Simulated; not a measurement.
# Monte Carlo simulation of the spins in CaMn₂Bi₂

CaMn₂Bi₂ in the trigonal space group P3̄m1, a = 4.626 Å and c = 7.729 Å. Classical Heisenberg spins (512 of them), simulated by Monte Carlo with exchange couplings computed with PBE.

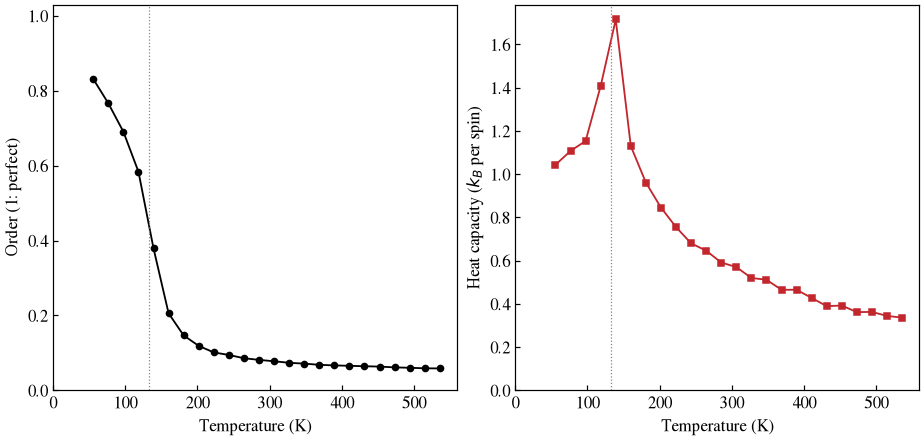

The heat capacity peaks near 133 K, where the antiferromagnetic order breaks down; the grid of temperatures makes this uncertain by some 21 K. Mean-field theory with the same couplings puts the transition at 458 K, about 240 % higher, because it leaves out the fluctuations of neighbouring spins. Couplings and temperature belong to the order that was computed; the real material may order differently. Above the peak a little order remains because the simulated piece of crystal is finite, and the scatter of the points is statistical. Towards low temperature the heat capacity tends to one k_B per spin, not to zero: the spins are classical vectors.

Run time: 31 min on 4 threads of Arm Neoverse V2, shared host (SCF, exchange couplings and bands, from a saved state, PBE, spin-polarised, CaMn2Bi2, 5 atoms, k-mesh 12×12×6, cutoff 420 eV). The earlier runs whose files it reads are not counted.
